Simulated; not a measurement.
# Geometry relaxation of CH5BN

- system: CH5BN, multiplicity 2, SMILES [CH2]BN
- method: UKS PBE0-D4/def2-TZVP

Figures and captions count atoms from 1; the log counts them from 0 in places.

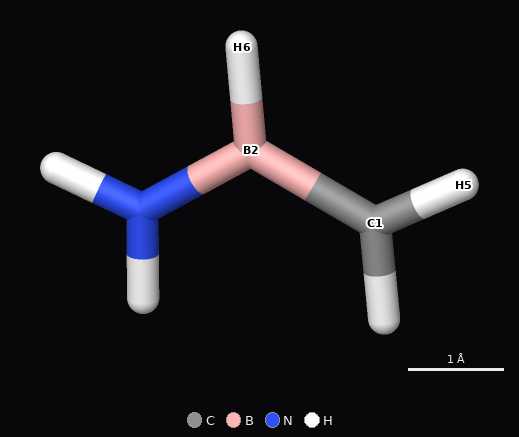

*The starting structure (stick view, seen at a tilt; atoms are numbered from 1 in the order of the input).*

Bond lengths as drawn: B–C 1.51 Å, B–H 1.17 Å, B–N 1.40 Å, C–H 1.08 Å and H–N 1.01 Å.

### Results in brief

| quantity | value |
| --- | --- |
| outcome | converged |
| total energy | −3281.7370 eV |
| mean-field energy | −3281.6601 eV |
| dispersion energy | −0.0769 eV |
| ⟨S²⟩ | 0.756 |
| SCF solution under orbital rotations | stable |
| largest force (length of the vector) at the end | 0.001 eV/Å |
| dipole moment | 1.65 D |
| hardware | 2 threads of Arm Neoverse N1, 23 GiB of memory available, shared host |
| wall time | 27 s (CPU time 51 s) |
| peak memory | 0.21 GiB |

### Input file
```yaml
crystal:
  periodic: [false, false, false]
  atoms:
    - {symbol: C, position_ang: [-0.849230, 0.691000, -0.664110]}
    - {symbol: B, position_ang: [0.030820, 0.266700, 0.490060]}
    - {symbol: N, position_ang: [0.833490, -0.872270, 0.344320]}
    - {symbol: H, position_ang: [-0.889340, 0.158700, -1.602710]}
    - {symbol: H, position_ang: [-1.495590, 1.553070, -0.635540]}
    - {symbol: H, position_ang: [0.073120, 0.851700, 1.506510]}
    - {symbol: H, position_ang: [0.849710, -1.424310, -0.496840]}
    - {symbol: H, position_ang: [1.447020, -1.224590, 1.058300]}
basis:
  gaussian: {orbitals: def2-TZVP}
magnetization: {spin_polarized: true, initial_magnetization: 1}
hamiltonian: {xc: pbe0, dispersion: d4}
relax: {f_tol: 0.005, max_steps: 200}
```

Launched with:
```bash
dft run in.yaml --threads 2 --pin off --events-out ev --progress --plain --max-ram 4352MiB
```

### Output
```
Functional definition: PBE0
  name "PBE0"
  cite "Adamo & Barone, J. Chem. Phys. 110, 6158 (1999) doi:10.1063/1.478522"
  cite "Perdew, Burke & Ernzerhof, Phys. Rev. Lett. 77, 3865 (1996) doi:10.1103/PhysRevLett.77.3865"
  parent pbe
  parameter a = 0.25
  parameter kappa = 0.804
  parameter beta = 0.06672455060314922
  exchange = (1 - a)*pbe_x(kappa = kappa, mu = beta*pi^2/3) + a*exact_x
  correlation = pbe_c(beta = beta)
724 factors; their error is unknown
mean field evaluation 1: about -3274.4055 eV, gradient 4.2e1 eV
mean field evaluation 2: about -3270.4848 eV, gradient 5.0e1 eV
mean field evaluation 4: about -3281.6142 eV, gradient 2.5e0 eV
mean field evaluation 8: about -3281.6447 eV, gradient 1.0e-1 eV
mean field evaluation 16: about -3281.6413 eV, gradient 1.1e-4 eV
mean field -3281.64131438 eV, -120.5980939271 hartree, gradient 3.9e-5 eV, S^2 0.756048; 0 other end points of the search recorded, 0 dependent functions left out
the calculation of the forces begins
reference -3281.64134206 eV, -120.5980949444 hartree; 12, 11 occupied and 111, 112 virtual orbitals, 724 factors
relax step   1: F+E_penalty+E_count = -3281.71854523 eV  Δ(F+E_penalty+E_count) = +0.000e0 eV  max|allowed force component| = 5.488e-1 eV/Å  Δτ_max = 0.0000 Å  (30 SCF iters, accepted)
these checks for a lower state are left out or cut short: starts, cluster_reference, orbital_swaps, neighbouring_geometries, increment
724 factors; their error is unknown
mean field -3281.65739824 eV, -120.5986849979 hartree, gradient 1.5e-5 eV, S^2 0.755949; 0 other end points of the search recorded, 0 dependent functions left out
the calculation of the forces begins
reference -3281.65742602 eV, -120.5986860189 hartree; 12, 11 occupied and 111, 112 virtual orbitals, 724 factors
relax step   2: F+E_penalty+E_count = -3281.73443426 eV  Δ(F+E_penalty+E_count) = -1.589e-2 eV  max|allowed force component| = 2.071e-1 eV/Å  Δτ_max = 0.0218 Å  (34 SCF iters, accepted)
these checks for a lower state are left out or cut short: starts, cluster_reference, orbital_swaps, neighbouring_geometries, increment
724 factors; their error is unknown
mean field evaluation 32: about -3281.6598 eV, gradient 1.3e-5 eV
mean field -3281.65979013 eV, -120.5987728982 hartree, gradient 1.3e-5 eV, S^2 0.755877; 0 other end points of the search recorded, 0 dependent functions left out
the calculation of the forces begins
reference -3281.65981797 eV, -120.5987739215 hartree; 12, 11 occupied and 111, 112 virtual orbitals, 724 factors
relax step   3: F+E_penalty+E_count = -3281.73672710 eV  Δ(F+E_penalty+E_count) = -2.293e-3 eV  max|allowed force component| = 3.261e-2 eV/Å  Δτ_max = 0.0150 Å  (34 SCF iters, accepted)
these checks for a lower state are left out or cut short: starts, cluster_reference, orbital_swaps, neighbouring_geometries, increment
724 factors; their error is unknown
mean field -3281.66005168 eV, -120.5987825102 hartree, gradient 1.1e-5 eV, S^2 0.755858; 0 other end points of the search recorded, 0 dependent functions left out
the calculation of the forces begins
reference -3281.66007955 eV, -120.5987835343 hartree; 12, 11 occupied and 111, 112 virtual orbitals, 724 factors
relax step   4: F+E_penalty+E_count = -3281.73697640 eV  Δ(F+E_penalty+E_count) = -2.493e-4 eV  max|allowed force component| = 4.284e-2 eV/Å  Δτ_max = 0.0079 Å  (33 SCF iters, accepted)
these checks for a lower state are left out or cut short: starts, cluster_reference, orbital_swaps, neighbouring_geometries, increment
724 factors; their error is unknown
mean field -3281.66007665 eV, -120.5987834278 hartree, gradient 1.7e-5 eV, S^2 0.755856; 0 other end points of the search recorded, 0 dependent functions left out
the calculation of the forces begins
reference -3281.66010452 eV, -120.5987844519 hartree; 12, 11 occupied and 111, 112 virtual orbitals, 724 factors
relax step   5: F+E_penalty+E_count = -3281.73699821 eV  Δ(F+E_penalty+E_count) = -2.181e-5 eV  max|allowed force component| = 7.612e-3 eV/Å  Δτ_max = 0.0010 Å  (25 SCF iters, accepted)
these checks for a lower state are left out or cut short: starts, cluster_reference, orbital_swaps, neighbouring_geometries, increment
724 factors; their error is unknown
mean field -3281.66007982 eV, -120.5987835441 hartree, gradient 7.7e-5 eV, S^2 0.755855; 0 other end points of the search recorded, 0 dependent functions left out
the calculation of the forces begins
reference -3281.66010768 eV, -120.5987845682 hartree; 12, 11 occupied and 111, 112 virtual orbitals, 724 factors
relax step   6: F+E_penalty+E_count = -3281.73700045 eV  Δ(F+E_penalty+E_count) = -2.248e-6 eV  max|allowed force component| = 4.727e-4 eV/Å  Δτ_max = 0.0005 Å  (22 SCF iters, accepted)
724 factors; their error is unknown
mean field evaluation 64: about -3281.6601 eV, gradient 1.7e-3 eV
```

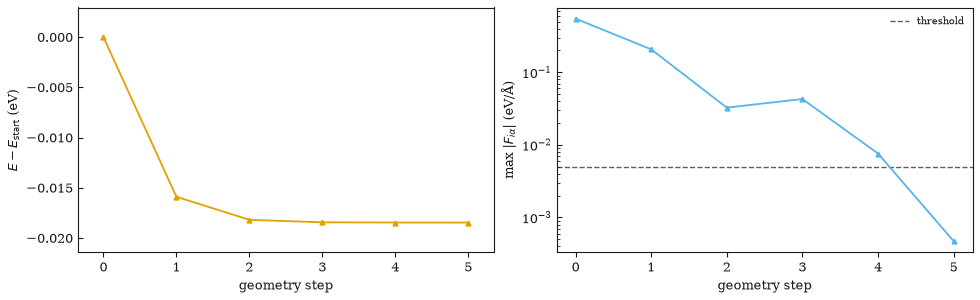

*Progress of the relaxation, step by step (the first geometry is step 0 here and step 1 in the log).*

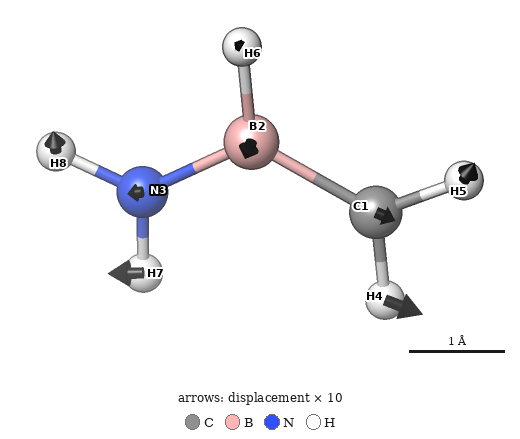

*The starting structure with the displacements as black arrows, magnified 10 times (ball-and-stick view, seen at a tilt). The two geometries are laid on each other by the best rigid fit.*

The energy falls by 0.018 eV in 5 geometry steps. Largest force component: 0.55 eV/Å at the start, 0.00047 eV/Å at the end. H4 moves most after the best rigid fit: 0.043 Å. Largest moves by element: H 0.043 Å, B 0.023 Å, C 0.023 Å, N 0.017 Å. Among the contacts that change: B2–H6 1.174 → 1.200 Å, C1–B2 1.512 → 1.530 Å, C1–H4 1.080 → 1.088 Å. (Atoms are counted from 1 in the order of the input.)

```
mean field -3281.66007982 eV, -120.5987835441 hartree, gradient 7.7e-5 eV, S^2 0.755855; 1 other end points of the search recorded, 0 dependent functions left out
the calculation of the forces begins
reference -3281.66010768 eV, -120.5987845682 hartree; 12, 11 occupied and 111, 112 virtual orbitals, 724 factors
Total energy: -3281.73702832 eV, -120.6016113495 hartree
Atom 0 at    -0.862731     0.700142    -0.679691 Å, force     0.000044    -0.000104     0.000298 eV/Å
Atom 1 at     0.036230     0.250607     0.474496 Å, force     0.000214    -0.000047    -0.000275 eV/Å
Atom 2 at     0.844516    -0.884972     0.347484 Å, force    -0.000473     0.000410    -0.000211 eV/Å
Atom 3 at    -0.917697     0.174359    -1.631178 Å, force     0.000002    -0.000038    -0.000139 eV/Å
Atom 4 at    -1.503268     1.574058    -0.620564 Å, force    -0.000079     0.000154     0.000055 eV/Å
Atom 5 at     0.078178     0.848531     1.513824 Å, force    -0.000135    -0.000050    -0.000176 eV/Å
Atom 6 at     0.876581    -1.449693    -0.485103 Å, force     0.000096     0.000069     0.000310 eV/Å
Atom 7 at     1.448190    -1.213032     1.080722 Å, force     0.000330    -0.000393     0.000139 eV/Å
Dipole moment:     0.156054    -0.281136    -0.123081 e Å
```

### Trajectory as extended XYZ (Å, eV, eV/Å), 6 frames, from step=1 to step=6
```
8
Properties=species:S:1:pos:R:3:forces:R:3 step=1 energy=-3281.71855
C    -0.8492    0.6910   -0.6641   -0.2073   0.1852  -0.1448
B     0.0308    0.2667    0.4901    0.2657  -0.5095  -0.2668
N     0.8335   -0.8723    0.3443    0.0870  -0.0709   0.0751
H    -0.8893    0.1587   -1.6027    0.0118  -0.1835  -0.2632
H    -1.4956    1.5531   -0.6355   -0.1558   0.2280   0.0436
H     0.0731    0.8517    1.5065    0.0312   0.3017   0.5488
H     0.8497   -1.4243   -0.4968   -0.0145   0.0034  -0.0273
H     1.4470   -1.2246    1.0583   -0.0181   0.0455   0.0346
8
Properties=species:S:1:pos:R:3:forces:R:3 step=2 energy=-3281.73443
C    -0.8563    0.6981   -0.6732   -0.1007   0.0660  -0.0841
B     0.0346    0.2595    0.4827    0.1265  -0.2071  -0.0615
N     0.8401   -0.8793    0.3476    0.0106  -0.0119  -0.0011
H    -0.9037    0.1642   -1.6182    0.0075  -0.0476  -0.0683
H    -1.5043    1.5655   -0.6320   -0.0233   0.0547   0.0296
H     0.0771    0.8512    1.5154    0.0071   0.1008   0.1714
H     0.8629   -1.4354   -0.4912   -0.0050   0.0020  -0.0075
H     1.4495   -1.2237    1.0689   -0.0227   0.0431   0.0215
8
Properties=species:S:1:pos:R:3:forces:R:3 step=3 energy=-3281.73673
C    -0.8652    0.6975   -0.6768    0.0131   0.0133  -0.0324
B     0.0346    0.2520    0.4782    0.0208  -0.0189   0.0221
N     0.8439   -0.8833    0.3486   -0.0131  -0.0065  -0.0326
H    -0.9113    0.1713   -1.6290   -0.0084   0.0011   0.0146
H    -1.5031    1.5742   -0.6271    0.0018  -0.0121   0.0146
H     0.0787    0.8506    1.5172   -0.0050  -0.0009  -0.0049
H     0.8706   -1.4446   -0.4868    0.0016   0.0007   0.0067
H     1.4518   -1.2176    1.0756   -0.0109   0.0234   0.0119
8
Properties=species:S:1:pos:R:3:forces:R:3 step=4 energy=-3281.73698
C    -0.8624    0.6997   -0.6794   -0.0121   0.0120  -0.0068
B     0.0363    0.2506    0.4749   -0.0022   0.0020  -0.0020
N     0.8443   -0.8849    0.3470    0.0177   0.0035   0.0428
H    -0.9180    0.1747   -1.6313    0.0048  -0.0047   0.0030
H    -1.5030    1.5738   -0.6212    0.0029  -0.0016   0.0043
H     0.0781    0.8487    1.5145    0.0009  -0.0049  -0.0067
H     0.8763   -1.4497   -0.4849   -0.0010  -0.0108  -0.0205
H     1.4485   -1.2129    1.0805   -0.0109   0.0044  -0.0141
8
Properties=species:S:1:pos:R:3:forces:R:3 step=5 energy=-3281.73700
C    -0.8628    0.7003   -0.6797   -0.0004  -0.0018  -0.0028
B     0.0361    0.2507    0.4742    0.0025   0.0012   0.0076
N     0.8444   -0.8849    0.3474    0.0023  -0.0041  -0.0019
H    -0.9175    0.1742   -1.6310   -0.0014   0.0017  -0.0005
H    -1.5034    1.5741   -0.6205   -0.0008   0.0008  -0.0008
H     0.0785    0.8481    1.5138   -0.0015   0.0012  -0.0015
H     0.8767   -1.4498   -0.4851   -0.0002   0.0008   0.0007
H     1.4480   -1.2128    1.0808   -0.0005   0.0002  -0.0008
8
Properties=species:S:1:pos:R:3:forces:R:3 step=6 energy=-3281.73700
C    -0.8627    0.7001   -0.6797    0.0000  -0.0001   0.0003
B     0.0362    0.2506    0.4745    0.0002   0.0000  -0.0003
N     0.8445   -0.8850    0.3475   -0.0005   0.0004  -0.0002
H    -0.9177    0.1744   -1.6312    0.0000   0.0000  -0.0001
H    -1.5033    1.5741   -0.6206   -0.0001   0.0002   0.0001
H     0.0782    0.8485    1.5138   -0.0001  -0.0001  -0.0002
H     0.8766   -1.4497   -0.4851    0.0001   0.0001   0.0003
H     1.4482   -1.2130    1.0807    0.0003  -0.0004   0.0001
```

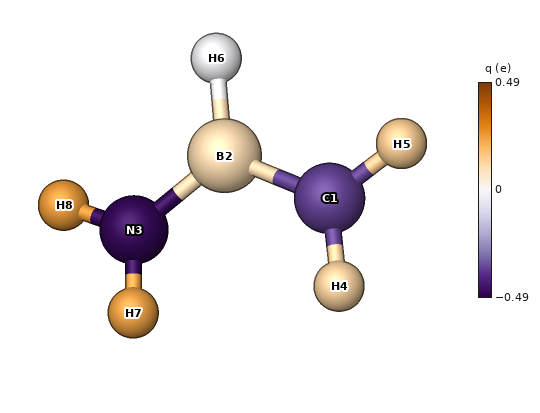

*Mulliken charges, as the colour of each atom (ball-and-stick view, seen at a tilt; atoms are numbered from 1 in the order of the input).*

By element: C −0.35, B +0.10, N −0.47 and H −0.01 to +0.24 e.
